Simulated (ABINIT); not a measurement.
**MgO (P6_3mc): a self-consistent loop beyond G0W0, cycle by cycle**

Wanted: G0W0 and self-consistent gaps of MgO (P6_3mc), with the cost of the cycles.

Main program and level: ABINIT 10.8.3; LDA and many-body steps on it, plane waves.

## 1. The starting structure

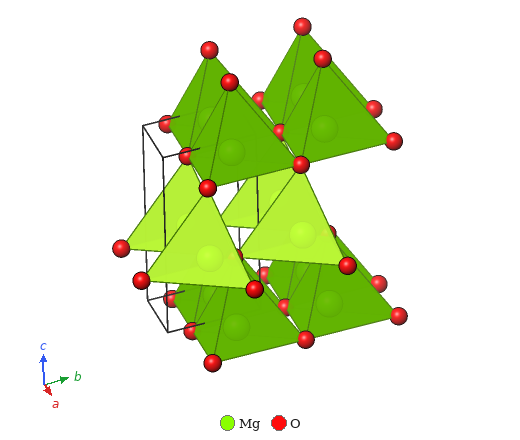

Start, viewed slightly off an axis; magnesium green, oxygen red. 2×2×1 cells are drawn. Some periodic images of atoms are drawn too.

The cell and positions are those that the Materials Project relaxed with its own functionals (PBE, PBE+U or r2SCAN), kept fixed. This is not the form that MgO usually takes at ambient conditions.

## 2. Empty states on the mesh, 3×3×4 mesh, 251 bands

This step: ABINIT 10.8.3; DFT, LDA, plane waves, norm-conserving pseudopotentials.

The sums over transitions need many empty states on a uniform mesh; this step solves for them.

run.abi

```
acell 3*1.0 Angstrom
rprim 
  3.307786986490 0.000000000027 0.000000000000
  -1.653893493269 2.864627560595 0.000000000000
  0.000000000000 0.000000000000 4.982881670000
ntypat 2
znucl 12 8
natom 4
typat 1 1 2 2
xred 
  0.333333333333 0.666666666667 0.002159740000
  0.666666666667 0.333333333333 0.502159740000
  0.333333333333 0.666666666667 0.402440260000
  0.666666666667 0.333333333333 0.902440260000
pp_dirpath "pseudos"
pseudos "Mg.upf, O.upf"
ecut 38
ngkpt 3 3 4
nshiftk 1
shiftk 0 0 0
kptopt 1
chksymbreak 0
irdden 1
istwfk *1
nband 251
prtvol 0
optdriver 6
gwr_task "HDIAGO"
paral_kgb 0
occopt 1
indata_prefix "in"
outdata_prefix "out"
tmpdata_prefix "tmp"
```

Launch:

```sh
OMP_NUM_THREADS=1 mpirun -n 8 abinit run.abi > log
```

The log of the run:

```text
.Version 10.8.3 of ABINIT. v10.8.2 released Aug 2026.

 Symmetries : space group P6_3 m c (#186); Bravais hP (primitive hexag.)
[... echo of the input left out ...]
== DATASET  1 ==================================================================
-   mpi_nproc: 8, omp_nthreads: 1 (-1 if OMP is not activated)

--- !DatasetInfo
iteration_state: {dtset: 1, }
dimensions: {natom: 4, nkpt: 9, mband: 251, nsppol: 1, nspinor: 1, nspden: 1, mpw: 3588, }
cutoff_energies: {ecut:  38.0, pawecutdg:  -1.0, }
[...]
Direct band gap semiconductor
 Fundamental gap:     3.379 (eV)
   VBM:     1.988 (eV) at k: [ 0.0000E+00,  0.0000E+00,  0.0000E+00]
   CBM:     5.367 (eV) at k: [ 0.0000E+00,  0.0000E+00,  0.0000E+00]
 Direct gap:         3.379 (eV) at k: [ 0.0000E+00,  0.0000E+00,  0.0000E+00]

== END DATASET(S) ==============================================================
================================================================================

 -outvars: echo values of variables after computation  --------
           etotal      0.0000000000E+00
            nband         251
             nkpt           9
          spgroup         186
 [... the other variables as echoed above ...]

 Calculation completed.
```

The job ended after 52 s (8 MPI ranks of Arm Neoverse V2, shared host; peak memory 5.9 GiB; 6.9 min of CPU time).

This step gave:

* gap: 3.379 eV
* k of the valence top: 0, 0, 0
* k of the conduction bottom: 0, 0, 0
* least direct gap: 3.379 eV
* k points computed: 9
* lowest point of the top converged band, above the valence top: 154.3283 eV

On this mesh the gap is 3.379 eV.

The density comes from a self-consistent run that is not shown.

## 3. Screening, 3×3×4 mesh, 243 bands, screening to 244.9 eV

The RPA dielectric matrix is built and inverted for each q.

This step: RPA screening on LDA, plane waves, norm-conserving pseudopotentials.

run.abi: that of step 2 with these lines changed.

```diff
@@ -22,10 +22,11 @@
 chksymbreak 0
-irdden 1
 istwfk *1
-nband 251
-prtvol 0
-optdriver 6
-gwr_task "HDIAGO"
-paral_kgb 0
 occopt 1
+irdwfk 1
+optdriver 3
+nband 243
+ecuteps 9
+inclvkb 2
+awtr 1
+symchi 1
 indata_prefix "in"
```

The log of the run:

```text
.Version 10.8.3 of ABINIT. v10.8.2 released Aug 2026.

 Symmetries : space group P6_3 m c (#186); Bravais hP (primitive hexag.)
[... echo of the input left out ...]
== DATASET  1 ==================================================================
-   mpi_nproc: 8, omp_nthreads: 1 (-1 if OMP is not activated)

--- !DatasetInfo
iteration_state: {dtset: 1, }
dimensions: {natom: 4, nkpt: 9, mband: 243, nsppol: 1, nspinor: 1, nspden: 1, mpw: 3588, }
cutoff_energies: {ecut:  38.0, pawecutdg:  -1.0, }
electrons: {nelect:   3.20000000E+01, charge:   0.00000000E+00, occopt:   1.00000000E+00, tsmear:   1.00000000E-02, }

 SCREENING: Calculation of the susceptibility and dielectric matrices

 Based on a program developped by R.W. Godby, V. Olevano, G. Onida, and L. Reining.
 Incorporated in ABINIT by V. Olevano, G.-M. Rignanese, and M. Torrent.
.Using double precision arithmetic ; gwpc =  8

[... cell and pseudopotentials left out ...]
--------------------------------------------------------------------------------

 ==== K-mesh for the wavefunctions ====
 Number of points in the irreducible wedge :     9
[... list of points left out ...]
 Together with 12 symmetry operations and time-reversal symmetry
 yields    36 points in the full Brillouin Zone.

 ==== Q-mesh for the screening function ====
 Number of points in the irreducible wedge :     9
[... list of points left out ...]
 Together with 12 symmetry operations and time-reversal symmetry
 yields    36 points in the full Brillouin Zone.

 setmesh: FFT mesh size selected  =    24x   24x   40
          total number of points  =        23040

 vcoul_init : cutoff-mode = AUXILIARY_FUNCTION
 q-points for optical limit:   1
     1)      0.000010    0.000020    0.000030

- screening: taking advantage of time-reversal symmetry
- Maximum band index for partially occupied states nbvw = 16
- Remaining bands to be divided among processors   nbcw = 227
- Number of bands treated by each node ~28

 Number of electrons calculated from density =   32.0000; Expected =   32.0000
 average of density, n =  0.100431
 r_s =    1.3346
 omega_plasma =   30.5696 [eV]

 calculating chi0 at frequencies [eV] :
  1    0.000000E+00    0.000000E+00
  2    0.000000E+00    3.056956E+01

--------------------------------------------------------------------------------
  q-point number  1        q = ( 0.000000, 0.000000, 0.000000) [r.l.u.]
--------------------------------------------------------------------------------
[... chi0 elements left out ...]
 For q-point:  0.000010 0.000020 0.000030
  dielectric constant =   3.0819
  dielectric constant without local fields =   3.3361

  Average fulfillment of the sum rule on Im[epsilon] for q-point    1 :     77.94  [%]
[... wings left out ...]
  q-point number  2        q = ( 0.333333, 0.000000, 0.000000) [r.l.u.]
--------------------------------------------------------------------------------
[... chi0 elements left out ...]
  Average fulfillment of the sum rule on Im[epsilon] for q-point    2 :     81.90  [%]

 [... 7 further q-points ...]
```

Elapsed: 51 s, on 8 MPI ranks; peak memory 2 GiB; 6.8 min of CPU time.

Numbers from this step:

```
ε∞ with local fields, on this mesh, along the program's q direction : 3.082
the same without local fields                                       : 3.336
plasma frequency                                                    : 30.57 eV
plane waves in the screening matrix                                 : 439
```

Local fields lower ε∞ by 8 %. On a Γ-centred mesh this coarse the value itself is usually too large, while a short band sum pulls it down.

## 4. G0W0

The self-energy is evaluated for the states that the input lists, and the levels follow from it, in one-shot runs by the linearised quasiparticle equation.

This step: G0W0 on LDA, plane waves, norm-conserving pseudopotentials.

run.abi: that of step 3 with these lines changed.

```diff
@@ -25,8 +25,17 @@
 irdwfk 1
-optdriver 3
+optdriver 4
 nband 243
+gwcalctyp 0
+ecutsigx 38
+symsigma 1
+nkptgw 2
+kptgw 
+  0.0000000000 0.0000000000 0.0000000000
+  0.0000000000 0.0000000000 0.5000000000
+bdgw 
+  14 18
+  13 18
 ecuteps 9
-inclvkb 2
-awtr 1
-symchi 1
+irdscr 1
+ppmodel 1
 indata_prefix "in"
```

The log of the run:

```text
.Version 10.8.3 of ABINIT. v10.8.2 released Aug 2026.

 Symmetries : space group P6_3 m c (#186); Bravais hP (primitive hexag.)
[... echo of the input left out ...]
== DATASET  1 ==================================================================
-   mpi_nproc: 8, omp_nthreads: 1 (-1 if OMP is not activated)

--- !DatasetInfo
iteration_state: {dtset: 1, }
dimensions: {natom: 4, nkpt: 9, mband: 243, nsppol: 1, nspinor: 1, nspden: 1, mpw: 3588, }
cutoff_energies: {ecut:  38.0, pawecutdg:  -1.0, }
electrons: {nelect:   3.20000000E+01, charge:   0.00000000E+00, occopt:   1.00000000E+00, tsmear:   1.00000000E-02, }

 SIGMA: Calculation of the GW corrections

 Based on a program developped by R.W. Godby, V. Olevano, G. Onida, and L. Reining.
 Incorporated in ABINIT by V. Olevano, G.-M. Rignanese, and M. Torrent.
.Using double precision arithmetic ; gwpc =  8

[... cell and pseudopotentials left out ...]
--------------------------------------------------------------------------------

 ==== K-mesh for the wavefunctions ====
 Number of points in the irreducible wedge :     9
[... list of points left out ...]
 Together with 12 symmetry operations and time-reversal symmetry
 yields    36 points in the full Brillouin Zone.

 ==== Q-mesh for screening function ====
 Number of points in the irreducible wedge :     9
[... list of points left out ...]
 Together with 12 symmetry operations and time-reversal symmetry
 yields    36 points in the full Brillouin Zone.

 vcoul_init : cutoff-mode = AUXILIARY_FUNCTION
 q-points for optical limit:   1
     1)      0.000010    0.000020    0.000030
 setmesh: FFT mesh size selected  =    32x   32x   54
          total number of points  =        55296

 Number of electrons calculated from density =   32.0000; Expected =   32.0000
 average of density, n =  0.100431
 r_s =    1.3346
 omega_plasma =   30.5696 [eV]

 === KS Band Gaps ===
  >>>> For spin  1
   Minimum direct gap =   3.3793 [eV], located at k-point      :   0.0000  0.0000  0.0000
   Fundamental gap    =   3.3793 [eV], Top of valence bands at :   0.0000  0.0000  0.0000
                                       Bottom of conduction at :   0.0000  0.0000  0.0000
 SIGMA fundamental parameters:
 PLASMON POLE MODEL  1
 number of plane-waves for SigmaX                 3549
 number of plane-waves for SigmaC and W            439
 number of plane-waves for wavefunctions          3549
 number of bands                                   243
 number of independent spin polarizations            1
 number of spinorial components                      1
 number of k-points in IBZ                           9
 number of q-points in IBZ                           9
 number of symmetry operations                      12
 number of k-points in BZ                           36
 number of q-points in BZ                           36
 number of frequencies for dSigma/dE                 9
 frequency step for dSigma/dE [eV]                0.25
 number of omega for Sigma on real axis              0
 max omega for Sigma on real axis  [eV]           0.00
 zcut for avoiding poles [eV]                     0.10

 EPSILON^-1 parameters (SCR file):
 dimension of the eps^-1 matrix on file            439
 dimension of the eps^-1 matrix used               439
 number of plane-waves for wavefunctions          3549
 number of bands                                   243
 number of q-points in IBZ                           9
 number of frequencies                               2
 number of real frequencies                          1
 number of imag frequencies                          1

 matrix elements of self-energy operator (all in [eV])

 Perturbative Calculation

--- !SelfEnergy_ee
iteration_state: {dtset: 1, }
kpoint     : [   0.000,    0.000,    0.000, ]
spin       : 1
KS_gap     :    3.379
QP_gap     :    5.668
Delta_QP_KS:    2.288
data: !SigmaeeData |
     Band     E0 <VxcDFT>   SigX SigC(E0)      Z dSigC/dE  Sig(E)    E-E0       E
       14   1.542 -19.106 -24.535   3.807   0.790  -0.266 -20.388  -1.282   0.260
       15   1.542 -19.106 -24.535   3.807   0.790  -0.266 -20.388  -1.282   0.260
       16   1.988 -19.452 -24.498   3.595   0.792  -0.263 -20.601  -1.149   0.839
       17   5.367 -11.255  -6.887  -3.036   0.855  -0.169 -10.116   1.139   6.507
       18  10.323 -11.129  -5.519  -3.823   0.855  -0.169  -9.601   1.528  11.851

--- !SelfEnergy_ee
iteration_state: {dtset: 1, }
kpoint     : [   0.000,    0.000,    0.500, ]
spin       : 1
KS_gap     :    6.495
QP_gap     :    9.172
Delta_QP_KS:    2.677
data: !SigmaeeData |
     Band     E0 <VxcDFT>   SigX SigC(E0)      Z dSigC/dE  Sig(E)    E-E0       E
       13   1.365 -18.976 -24.465   3.837   0.790  -0.267 -20.280  -1.304   0.061
       14   1.365 -18.976 -24.465   3.837   0.790  -0.267 -20.280  -1.304   0.061
       15   1.365 -18.976 -24.465   3.837   0.790  -0.267 -20.280  -1.304   0.061
       16   1.365 -18.976 -24.465   3.837   0.790  -0.267 -20.280  -1.304   0.061
       17   7.860 -13.022  -8.208  -3.180   0.841  -0.190 -11.648   1.373   9.233
       18   7.860 -13.022  -8.208  -3.180   0.841  -0.190 -11.648   1.373   9.233

== END DATASET(S) ==============================================================
================================================================================

 -outvars: echo values of variables after computation  --------
           etotal      0.0000000000E+00
            nband         243
             nkpt           9
          spgroup         186
 [... the other variables as echoed above ...]

 Calculation completed.
```

The job ended after 24 s (8 MPI ranks; peak memory 2.3 GiB).

Numbers from this step:

- G0W0 gap on the points computed: 5.668 eV
- starting gap on the mesh: 3.379 eV
- k of the valence top: 0, 0, 0
- k of the conduction bottom: 0, 0, 0
- Z at the valence top: 0.792
- Z at the conduction bottom: 0.855
- least direct G0W0 gap on the computed points: 5.668 eV

The gap on the mesh goes from 3.38 eV to 5.67 eV, a correction of +2.29 eV.

(Part 1 of 2 ends here.)

[Paths, hosts, dates, memory and timing lines, banners, echoed tables and standing remarks are left out of the program output.]

[Logs are printed without paths, hosts, clocks, repeated set-up lines and the standing remarks that a program may print on its own settings, such as how far it seeks lower states.]

[Runs of the session that timed out or met a known fault of the program may be left out.]

[Hosts, paths, dates, database ids (printed as entryN), source tags and the programs' standing remarks are cut or masked in the printed files.]

[G0W0 gaps are taken among the corrected bands and points alone; a level outside them can change the order at an edge.]

[Where the unnamed code stands beside ABINIT at settings called matched, ABINIT's density can come from a denser mesh and the files from another edition; pairs whose starting gaps differed by over 0.03 eV were left out, so agreement reads better than it is.]
